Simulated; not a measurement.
# Ga2AsP: a trial structure relaxed

Where does this trial cell of Ga2AsP go when cell and atoms are let free?

Program: an electronic-structure code. Level of theory: DFT PBE, scalar-relativistic, plane waves, PAW. These are calculated values, not measurements.

1 further run of the same task is left out (it didn't finish).

## Step 1: The system as given

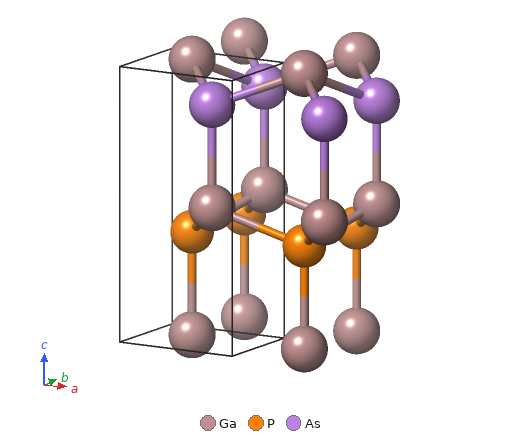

The starting structure, seen slightly off an axis (gallium pink, phosphorus orange, arsenic purple). 2×2×1 cells are drawn. Atoms on the faces are drawn again on the opposite ones.

Structure file:

```
CELL_PARAMETERS angstrom
3.84263 0.00000 0.00000
-1.92131 3.32781 0.00000
0.00000 0.00000 6.33443
ATOMIC_POSITIONS crystal
Ga 0.66667 0.33333 0.50005
Ga 0.33333 0.66667 0.00005
P 0.33333 0.66667 0.37395
As 0.66667 0.33333 0.87395
```

The start is an ordering of an alloy on its end members' structure types: elements ordered on the sites of the GaP type, As/P on P (P3m1, No. 156).

## Step 2: A first look at the guess

Input file input.yaml:

```yaml
crystal:
  lattice:
    - [3.84262971, 0.0, 0.0]
    - [-1.92131485, 3.32781494, 0.0]
    - [0.0, 0.0, 6.33443439]
  atoms:
    - { symbol: Ga, position: [0.66666667, 0.33333333, 0.50005448] }
    - { symbol: Ga, position: [0.33333333, 0.66666667, 5.448e-05] }
    - { symbol: P, position: [0.33333333, 0.66666667, 0.37394553] }
    - { symbol: As, position: [0.66666667, 0.33333333, 0.87394553] }
basis:
  ecutwfc: 420
kpoints:
  mp_grid: { grid: [6, 6, 4] }
hamiltonian:
  xc: pbe
scf:
  occupations: { method: gaussian, width: 0.1 }
  lower_state_search: "off"
output:
  forces: true
  stress: true
  eigenvalues: true
```

Command:

```sh
$ dft run input.yaml --threads 1 --pin off --max-ram 2560MiB --backend cpu --events-out ev --progress --plain --runs-dir out
```

The log of the run (excerpt; [...] marks lines left out):

```text
Warning: RAYON_NUM_THREADS=1 ignored (pool sized by the plan → 1); use --threads N
[...]
Pseudopotentials: kind: paw
Pseudopotential: Ga, paw, valence charge 13, recommended cutoff 420 eV (normal), Ga.paw
Pseudopotential: P, paw, valence charge 5, recommended cutoff 420 eV (normal), P.paw
Pseudopotential: As, paw, valence charge 15, recommended cutoff 420 eV (normal), As.paw
Functional definition: PBE
[...]
Crystal: 4 atoms, lattice volume = 81.002 Å³
Basis set: ecut = 420 eV, 1581 PW (Γ), exchange–correlation on 54×54×90 points (8 copies of the dense FFT grid, shifted against one another)
Bands: 28, of which v1, the nominal top of the filled ones, is band 23 counted from 1 (22 counted from 0)
Symmetry: 6 space group operations
Space group: P3m1 (ITA 156), of the structure as read, at distance tolerance 4.3e-5 Å
k-points: 24 of 144 (time reversal used)
[...]
SCF iter   1: F=—  HF=-13179.099923 eV  |F-HF|=—  |Δ(HF+E_count)|=         —  Δρ=1.49e-3  dr2=2.60e-3  ethr=1.77e-3  ⟨swp⟩=6.7  Hψ=2996  notcnv=0
[...]
SCF iter   7: F=-13179.096833 eV  HF=-13179.096833 eV  |F-HF|=1.43e-8  |Δ(HF+E_count)|=   5.89e-8  Δρ=5.04e-6  dr2=2.18e-8  ethr=2.17e-10  ⟨swp⟩=7.1  Hψ=3229  notcnv=0
[...]
SCF converged after 7 iterations
Free energy (F): -13179.096833 eV
[...]
E sigma→0 (E₀):  -13179.096833 eV
Fermi energy:    9.124792 eV
[...]
--- Forces (eV/Å), atoms counted from 1 ---
  atom   1  Ga    -0.00000000    -0.00000000    -0.72151687
  atom   2  Ga     0.00000000     0.00000000     0.77092511
  atom   3  P      0.00000000     0.00000000    -0.05148180
  atom   4  As     0.00000000    -0.00000000     0.00207721
[...]
--- Stress (GPa, compression-positive) ---
        8.160294       0.000000       0.000000
        0.000000       8.160294       0.000000
        0.000000       0.000000       7.975714
  P = ⅓ Tr σ = 8.0988 GPa (80.988 kbar)
--- Band table (eV; the first three rows and the last of 24) ---
  k-point 0: bands = ["-26.7002", "-26.6942", "-26.6942", "-26.6809", "-26.6809", "-6.4724", "-6.3835", "-6.3835", "-6.3568", "-6.3108", "-6.3108", "-6.2794", "-6.2794", "-6.2278", "-6.2278", "-4.6663", "-2.4838", "1.4510", "7.1705", "7.1705", "8.3224", "8.5430", "8.5430", "9.7007", [...]
[...]
```

Run time: 6.4 s. Hardware: 1 thread of AMD EPYC 7R43 (Zen 3), shared host; peak memory 0.39 GiB.

From the probe: pressure 8.1 GPa, largest force 0.77 eV/Å, gap on this mesh 1.16 eV. A guess like this is first relaxed loosely on the coarse mesh.

## Step 3: Coarse relaxation

Edit input.yaml of step 2 so:

```diff
@@ -23 +23,6 @@
   eigenvalues: true
+relax:
+  adjacent_minimum: "off"
+  f_tol: 0.04
+  max_steps: 70
+  cell: { stress_tol: 0.4 }
```

Command:

```sh
$ dft run input.yaml --threads 1 --pin off --max-ram 2560MiB --backend cpu --events-out ev --progress --plain --runs-dir out
```

The log of the run:

```text
Warning: RAYON_NUM_THREADS=1 ignored (pool sized by the plan → 1); use --threads N
Engine: dft, x86_64-unknown-linux-gnu
[... 5 set-up lines as earlier in the session ...]
  parameter kappa = 0.804
  parameter beta = 0.06672455060314922
  exchange = pbe_x(kappa = kappa, mu = beta*pi^2/3)
  correlation = pbe_c(beta = beta)
Crystal: 4 atoms, lattice volume = 81.002 Å³
Basis set: ecut = 420 eV, 1581 PW (Γ), exchange–correlation on 54×54×90 points (8 copies of the dense FFT grid, shifted against one another)
Bands: 28, of which v1, the nominal top of the filled ones, is band 23 counted from 1 (22 counted from 0)
[... 2 set-up lines as earlier in the session ...]
k-points: 24 of 144 (time reversal used)
Non-local potential: Ga, projectors of the file, l = 0: 2, l = 1: 2, l = 2: 3, l = 3: 1
Non-local potential: P, projectors of the file, l = 0: 2, l = 1: 2, l = 2: 2
Non-local potential: As, projectors of the file, l = 0: 2, l = 1: 2, l = 2: 3, l = 3: 1
PAW form: soft (Blöchl's): semilocal exchange-correlation on the pseudo side does not see the compensation charge
PAW one-centre angular grid: Ga, 590 points (default); XC on 64 Gauss nodes
PAW one-centre angular grid: P, 110 points (default); XC on 64 Gauss nodes
PAW one-centre angular grid: As, 590 points (default); XC on 64 Gauss nodes
Initial density: superposition of atomic densities (neutral atoms: chi_scale 0, normalization atom), corrected by the library's trained network
Initial wavefunctions: pseudopotential atomic-orbital guess
Functional: x = pbe(κ = 0.804, μ = 0.2195149727645171), c = pbe(β = 0.06672455060314922)
SCF iter   1: F=—  HF=-13179.099923 eV  |F-HF|=—  |Δ(HF+E_count)|=         —  Δρ=1.49e-3  dr2=2.60e-3  ethr=1.77e-3  ⟨swp⟩=6.7  Hψ=2996  notcnv=0
preconditioner: auto → Resta (q_TF=auto, 2.483 Å⁻¹)  ε∞=3.9  [insulator: Δε(μ)=1.153 eV  Ē_g=14.497 eV  σ=0.100 eV  W_gap=1.00  n_scr=22 (ndim 8)  ℏωp=24.8 eV  f_vac=0.040  D(μ)=0.00/eV (n_scr^D=0)  ε∞_Penn≈3.9]
SCF iter   2: F=—  HF=-13179.096957 eV  |F-HF|=—  |Δ(HF+E_count)|=   2.97e-3  Δρ=9.26e-4  dr2=5.68e-4  ethr=5.66e-6  ⟨swp⟩=2.5  Hψ=1339  notcnv=0  defer=1
SCF iter   3: F=—  HF=-13179.096785 eV  |F-HF|=—  |Δ(HF+E_count)|=   1.72e-4  Δρ=3.81e-4  dr2=1.67e-4  ethr=1.23e-6  ⟨swp⟩=2.0  Hψ=913  notcnv=0  defer=1
SCF iter   4: F=—  HF=-13179.096821 eV  |F-HF|=—  |Δ(HF+E_count)|=   3.54e-5  Δρ=1.81e-4  dr2=4.26e-5  ethr=3.64e-7  ⟨swp⟩=2.0  Hψ=764  notcnv=0  defer=1
SCF iter   5: F=—  HF=-13179.096831 eV  |F-HF|=—  |Δ(HF+E_count)|=   1.05e-5  Δρ=6.98e-5  dr2=4.35e-6  ethr=9.25e-8  ⟨swp⟩=2.0  Hψ=847  notcnv=0  defer=1
SCF iter   6: F=—  HF=-13179.096833 eV  |F-HF|=—  |Δ(HF+E_count)|=   2.14e-6  Δρ=1.80e-5  dr2=2.40e-7  ethr=9.47e-9  ⟨swp⟩=2.0  Hψ=1060  notcnv=0  defer=1
SCF iter   7: F=-13179.096833 eV  HF=-13179.096833 eV  |F-HF|=1.40e-8  |Δ(HF+E_count)|=   6.03e-8  Δρ=5.03e-6  dr2=2.18e-8  ethr=2.17e-10  ⟨swp⟩=9.3  Hψ=3514  notcnv=0
SCF 1 converged in 7 iterations: F = -13179.096833 eV  dr2 = 2.18e-8
relax step   1: F+E_penalty+E_count = -13179.09683342 eV  Δ(F+E_penalty+E_count) = +0.000e0 eV  max|allowed force component| = 7.709e-1 eV/Å  Δτ_max = 0.0000 Å  P = +8.099 GPa  Ω = 81.002 Å³  (7 SCF iters, dr2 threshold 1.00e-7 eV, accepted)
Crystal: 4 atoms, lattice volume = 86.765 Å³
Basis set: ecut = 420 eV, 1713 PW (Γ), exchange–correlation on 54×54×90 points (8 copies of the dense FFT grid, shifted against one another)
Initial density: handed on by an earlier stage of this run
Initial wavefunctions: those handed on with the density
iter 1 solved again at ethr=5.99e-5 eV; its pass at ethr=3.10e-3 eV (dr2=2.75e-2 eV) is discarded
SCF iter   1: F=—  HF=-13179.305640 eV  |F-HF|=—  |Δ(HF+E_count)|=         —  Δρ=5.58e-3  dr2=2.80e-2  ethr=5.99e-5  ⟨swp⟩=2.3  Hψ=4092  notcnv=0
preconditioner: auto → Resta (q_TF=auto, 2.454 Å⁻¹)  ε∞=3.8  [insulator: Δε(μ)=0.910 eV  Ē_g=14.212 eV  σ=0.100 eV  W_gap=1.00  n_scr=22 (ndim 8)  ℏωp=23.9 eV  f_vac=0.061  D(μ)=0.00/eV (n_scr^D=0)  ε∞_Penn≈3.8]
SCF iter   2: F=—  HF=-13179.301079 eV  |F-HF|=—  |Δ(HF+E_count)|=   4.56e-3  Δρ=3.00e-3  dr2=7.85e-3  ethr=5.99e-5  ⟨swp⟩=2.0  Hψ=763  notcnv=0
SCF iter   3: F=—  HF=-13179.300721 eV  |F-HF|=—  |Δ(HF+E_count)|=   3.57e-4  Δρ=6.61e-4  dr2=5.29e-4  ethr=1.71e-5  ⟨swp⟩=2.0  Hψ=948  notcnv=0
SCF iter   4: F=—  HF=-13179.300912 eV  |F-HF|=—  |Δ(HF+E_count)|=   1.90e-4  Δρ=4.38e-4  dr2=1.64e-4  ethr=1.15e-6  ⟨swp⟩=2.0  Hψ=1085  notcnv=0
SCF iter   5: F=—  HF=-13179.300866 eV  |F-HF|=—  |Δ(HF+E_count)|=   4.53e-5  Δρ=1.32e-4  dr2=1.65e-5  ethr=3.56e-7  ⟨swp⟩=2.0  Hψ=1081  notcnv=0
SCF iter   6: F=—  HF=-13179.300892 eV  |F-HF|=—  |Δ(HF+E_count)|=   2.57e-5  Δρ=3.08e-5  dr2=1.23e-6  ethr=3.59e-8  ⟨swp⟩=2.0  Hψ=984  notcnv=0
SCF iter   7: F=-13179.300894 eV  HF=-13179.300894 eV  |F-HF|=5.90e-8  |Δ(HF+E_count)|=   2.08e-6  Δρ=1.08e-5  dr2=9.75e-8  ethr=8.70e-10  ⟨swp⟩=8.2  Hψ=3441  notcnv=0
SCF 2 converged in 7 iterations: F = -13179.300894 eV  dr2 = 9.75e-8
relax step   2: F+E_penalty+E_count = -13179.30089401 eV  Δ(F+E_penalty+E_count) = -2.041e-1 eV  max|allowed force component| = 9.261e-2 eV/Å  Δτ_max = 0.0477 Å  P = +1.773 GPa  Ω = 86.765 Å³  energy of the carried Pulay correction = -1.461e-3 eV  (7 SCF iters, dr2 threshold 4.00e-7 eV, accepted)
Crystal: 4 atoms, lattice volume = 88.631 Å³
Basis set: ecut = 420 eV, 1761 PW (Γ), exchange–correlation on 54×54×90 points (8 copies of the dense FFT grid, shifted against one another)
iter 1 solved again at ethr=2.39e-6 eV; its pass at ethr=3.10e-3 eV (dr2=1.10e-3 eV) is discarded
SCF iter   1: F=—  HF=-13179.312462 eV  |F-HF|=—  |Δ(HF+E_count)|=         —  Δρ=9.53e-4  dr2=1.02e-3  ethr=2.39e-6  ⟨swp⟩=2.7  Hψ=3934  notcnv=0
preconditioner: auto → Resta (q_TF=auto, 2.446 Å⁻¹)  ε∞=3.8  [insulator: Δε(μ)=0.742 eV  Ē_g=14.119 eV  σ=0.100 eV  W_gap=1.00  n_scr=22 (ndim 8)  ℏωp=23.7 eV  f_vac=0.054  D(μ)=0.00/eV (n_scr^D=0)  ε∞_Penn≈3.8]
SCF iter   2: F=—  HF=-13179.312355 eV  |F-HF|=—  |Δ(HF+E_count)|=   1.07e-4  Δρ=5.63e-4  dr2=3.68e-4  ethr=2.22e-6  ⟨swp⟩=1.2  Hψ=676  notcnv=0
SCF iter   3: F=—  HF=-13179.312365 eV  |F-HF|=—  |Δ(HF+E_count)|=   9.76e-6  Δρ=1.07e-4  dr2=1.61e-5  ethr=8.00e-7  ⟨swp⟩=2.0  Hψ=857  notcnv=0
SCF iter   4: F=—  HF=-13179.312380 eV  |F-HF|=—  |Δ(HF+E_count)|=   1.51e-5  Δρ=5.19e-5  dr2=3.22e-6  ethr=3.51e-8  ⟨swp⟩=2.0  Hψ=1224  notcnv=0
SCF iter   5: F=—  HF=-13179.312382 eV  |F-HF|=—  |Δ(HF+E_count)|=   1.86e-6  Δρ=2.41e-5  dr2=5.80e-7  ethr=7.00e-9  ⟨swp⟩=2.0  Hψ=1224  notcnv=0
SCF iter   6: F=-13179.312383 eV  HF=-13179.312383 eV  |F-HF|=5.25e-8  |Δ(HF+E_count)|=   1.26e-6  Δρ=1.06e-5  dr2=9.31e-8  ethr=8.70e-10  ⟨swp⟩=7.5  Hψ=3398  notcnv=0
SCF 3 converged in 6 iterations: F = -13179.312383 eV  dr2 = 9.31e-8
relax step   3: F+E_penalty+E_count = -13179.31238294 eV  Δ(F+E_penalty+E_count) = -1.149e-2 eV  max|allowed force component| = 3.079e-2 eV/Å  Δτ_max = 0.0084 Å  P = +0.226 GPa  Ω = 88.631 Å³  energy of the carried Pulay correction = -1.913e-3 eV  (6 SCF iters, dr2 threshold 4.00e-7 eV, accepted)
Initial wavefunctions: pseudopotential atomic-orbital guess (no wavefunctions were taken with the density)
iter 1 solved again at ethr=4.95e-7 eV; its pass at ethr=3.10e-3 eV (dr2=2.28e-4 eV) is discarded
SCF iter   1: F=—  HF=-13179.302507 eV  |F-HF|=—  |Δ(HF+E_count)|=         —  Δρ=8.34e-4  dr2=1.89e-5  ethr=4.95e-7  ⟨swp⟩=3.1  Hψ=4467  notcnv=0
preconditioner: auto → Resta (q_TF=auto, 2.446 Å⁻¹)  ε∞=3.8  [insulator: Δε(μ)=0.745 eV  Ē_g=14.123 eV  σ=0.100 eV  W_gap=1.00  n_scr=22 (ndim 8)  ℏωp=23.7 eV  f_vac=0.051  D(μ)=0.00/eV (n_scr^D=0)  ε∞_Penn≈3.8]
SCF iter   2: F=—  HF=-13179.311424 eV  |F-HF|=—  |Δ(HF+E_count)|=   8.92e-3  Δρ=4.24e-4  dr2=5.08e-6  ethr=4.11e-8  ⟨swp⟩=2.0  Hψ=1114  notcnv=0
SCF iter   3: F=—  HF=-13179.314382 eV  |F-HF|=—  |Δ(HF+E_count)|=   2.96e-3  Δρ=9.71e-5  dr2=4.71e-7  ethr=1.11e-8  ⟨swp⟩=2.2  Hψ=1101  notcnv=0
SCF iter   4: F=—  HF=-13179.314544 eV  |F-HF|=—  |Δ(HF+E_count)|=   1.61e-4  Δρ=1.55e-5  dr2=1.16e-7  ethr=1.02e-9  ⟨swp⟩=2.0  Hψ=1105  notcnv=0
SCF iter   5: F=—  HF=-13179.314545 eV  |F-HF|=—  |Δ(HF+E_count)|=   1.81e-6  Δρ=4.95e-6  dr2=3.34e-8  ethr=2.52e-10  ⟨swp⟩=2.0  Hψ=1086  notcnv=0
SCF iter   6: F=—  HF=-13179.314545 eV  |F-HF|=—  |Δ(HF+E_count)|=   1.39e-7  Δρ=1.94e-6  dr2=6.76e-9  ethr=7.25e-11  ⟨swp⟩=2.0  Hψ=858  notcnv=0
SCF iter   7: F=-13179.314545 eV  HF=-13179.314545 eV  |F-HF|=4.73e-11  |Δ(HF+E_count)|=   1.86e-8  Δρ=4.89e-7  dr2=3.38e-10  ethr=5.57e-12  ⟨swp⟩=6.3  Hψ=3010  notcnv=0
SCF 4 converged in 7 iterations: F = -13179.314545 eV  dr2 = 3.38e-10
relax step   4: F+E_penalty+E_count = -13179.31454548 eV  Δ(F+E_penalty+E_count) = -2.163e-3 eV  max|allowed force component| = 3.106e-2 eV/Å  Δτ_max = 0.0000 Å  P = +0.240 GPa  Ω = 88.631 Å³  stress off target by 2.68e-1 GPa  SCF on the basis re-selected at this cell (its energy is not comparable with the rows above)  (7 SCF iters)
basis re-selected at this cell: Δ(F+E_penalty+E_count) = -2.163e-3 eV, ΔP = +0.014 GPa vs the last step (what re-selecting the basis moved, of the pressure what is left beyond the Pulay correction that the steps carried, after the strain that the cell walked since its last selection, with what the two solves' SCF thresholds leave and, on support functions, any second-order correction that the steps lacked; it is no measure of the basis error at this ecutwfc). This SCF's stress stands 2.68e-1 GPa from its target on what of the cell is left free (relax.cell.stress_tol is 4.00e-1 GPa) and its largest allowed force component is 3.11e-2 eV/Å (relax.f_tol is 4.00e-2 eV/Å): within both
SCF converged after 7 iterations
Free energy (F): -13179.314545 eV
Harris-Foulkes:  -13179.314545 eV  (|F-HF|=4.73e-11)
Internal energy: -13179.314545 eV  (E = F + TS)
E sigma→0 (E₀):  -13179.314545 eV
Fermi energy:    7.777641 eV
--- Per-component energies (eV) ---
  E_band       = -389.405868
  E_kinetic    = 403.789970
  E_local      = -6465.149391  (includes V_loc(G=0)·N_el)
  E_nonlocal   = 213.209051
  E_hartree    = 3156.811408
  E_xc         = -278.147643
  E_vxc        = -255.079850  (∫ρ·V_xc dr)
  E_paw        = -6383.307760  (= ΣΔE_a)
  E_vpaw       = -599.798373  (= ΣTr[D̂ρ^β])
  E_aug_tail   = -0.000205  (compensation charges beyond the density's cutoff)
  E_ewald      = -3826.519975
  E_smearing   = -0.000000  (= −TS)
  E_closure    = 0.000000  (closes the sum)
  Σ components = -13179.314545   (vs F -13179.314545, Δ=0.00e0)
--- Forces (eV/Å), atoms counted from 1 ---
  atom   1  Ga    -0.00000000    -0.00000000    -0.03105504
  atom   2  Ga     0.00000000     0.00000000     0.02360097
  atom   3  P      0.00000000     0.00000000     0.01303029
  atom   4  As     0.00000000    -0.00000000    -0.00557582
  max |Σ_I F_I| component: 3.96e-7 eV/Å
--- Stress (GPa, compression-positive) ---
        0.268491       0.000000       0.000000
        0.000000       0.268491       0.000000
        0.000000       0.000000       0.183997
  P = ⅓ Tr σ = 0.2403 GPa (2.403 kbar)
--- Band table (eV; the first three rows and the last of 24) ---
  k-point 0: bands = ["-27.6544", "-27.6482", "-27.6482", "-27.6370", "-27.6370", "-7.5154", "-7.4605", "-7.4605", "-7.3959", "-7.3959", "-7.3477", "-7.3079", "-7.3079", "-7.2381", "-7.2381", "-5.1531", "-3.3377", "0.7597", "6.0462", "6.0462", "7.1257", "7.4016", "7.4016", "8.1447", "8.3147", "10.8609", "10.8609", "11.2863"]
  k-point 1: bands = ["-27.6544", "-27.6482", "-27.6482", "-27.6370", "-27.6370", "-7.5120", "-7.4604", "-7.4604", "-7.3961", "-7.3961", "-7.3523", "-7.3077", "-7.3077", "-7.2382", "-7.2382", "-4.9763", "-3.7370", "1.5142", "5.3613", "6.1606", "6.1606", "7.2047", "7.2047", "8.4169", "9.3717", "11.0670", "11.0670", "11.3839"]
  k-point 2: bands = ["-27.6544", "-27.6482", "-27.6482", "-27.6370", "-27.6370", "-7.5085", "-7.4604", "-7.4604", "-7.3963", "-7.3963", "-7.3570", "-7.3075", "-7.3075", "-7.2383", "-7.2383", "-4.5862", "-4.3112", "3.1051", "3.3798", "6.3322", "6.3322", "6.9560", "6.9560", "8.7600", "9.2392", "11.4302", "11.4302", "11.9023"]
  k-point 23: bands = ["-27.6534", "-27.6485", "-27.6482", "-27.6362", "-27.6362", "-7.5304", "-7.4830", "-7.4409", "-7.4003", "-7.3949", "-7.3661", "-7.2943", "-7.2869", "-7.2438", "-7.2432", "-2.8709", "-2.5728", "0.6585", "0.8475", "3.4449", "3.7195", "5.5067", "5.7731", "9.3967", "9.6706", "12.0547", "12.1360", "12.9795"]
--- Relaxed structure (3 steps of the walk, 3 accepted, 1 SCFs on fresh bases) ---
  F+E_penalty+E_count = -13179.31454548 eV   max|allowed force component| = 3.106e-2 eV/Å   (the final SCF, on the basis selected at the relaxed cell)
  cell:  # Å, volume = 88.6311 Å³
    - [3.9599022005395796, -2.974851671819487e-9, 9.196353560515181e-18]
    - [-1.9799510976934926, 3.4293759036566023, -2.776973366179226e-19]
    - [1.5159852166527087e-17, 8.223952953855773e-18, 6.526593477526618]
  atoms:
    - { symbol: Ga, position: [0.6666666666666667, 0.33333333333333326, 0.4927541178740244] }
    - { symbol: Ga, position: [0.33333333333333337, 0.6666666666666666, 0.007496550478053398] }
    - { symbol: P, position: [0.33333333333333337, 0.6666666666666666, 0.37427263089280866] }
    - { symbol: As, position: [0.6666666666666667, 0.33333333333333326, 0.8734767207551136] }
```

Wall time 27 s (1 thread of AMD EPYC 7R43 (Zen 3), shared host); peak memory 0.42 GiB.

The steps of the relaxation:

| step | E - E(step 1) (eV/cell) | largest force component (eV/Å) | pressure (GPa) | volume (Å³) |
| --- | --- | --- | --- | --- |
| 1 | 0.0000 | 0.7709 | 8.10 | 81.00 |
| 2 | -0.2041 | 0.0926 | 1.77 | 86.76 |
| 3 | -0.2156 | 0.0308 | 0.23 | 88.63 |
| 4 | -0.2177 | 0.0311 | 0.24 | 88.63 |

Step 1 is the start. Step 4 repeats the geometry before it on a plane-wave basis chosen anew for that cell, so its energy need not be comparable with the rows above.

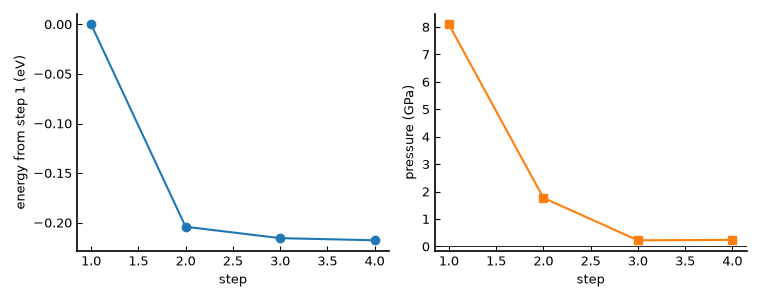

Energy and pressure along the relaxation.

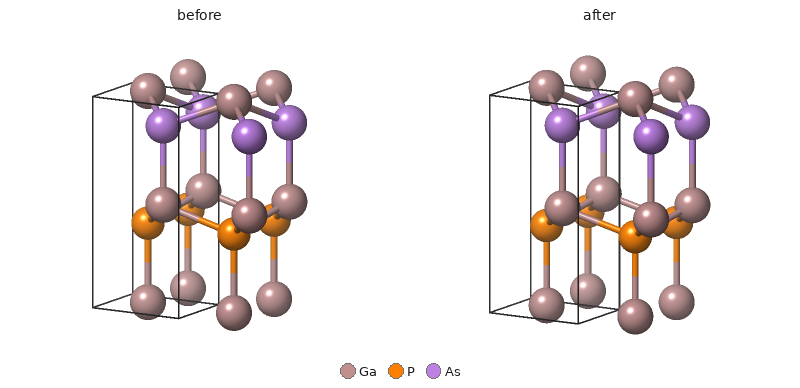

The structure before (left) and after (right) the relaxation, drawn at the same scale.

|  | before | after | change |
| --- | --- | --- | --- |
| a (Å) | 3.843 | 3.960 | +3.1 % |
| b (Å) | 3.843 | 3.960 | +3.1 % |
| c (Å) | 6.334 | 6.527 | +3.0 % |
| volume (Å³/atom) | 20.25 | 22.16 | +9.4 % |
| shortest distance (Å) | 2.358 | 2.394 | +1.5 % |
| space group (0.01 Å) | P3m1 | P3m1 | same |

The run keeps the 6 symmetry operations of the start, so it could not have lowered the symmetry.

(Part 1 of 2 ends here.)
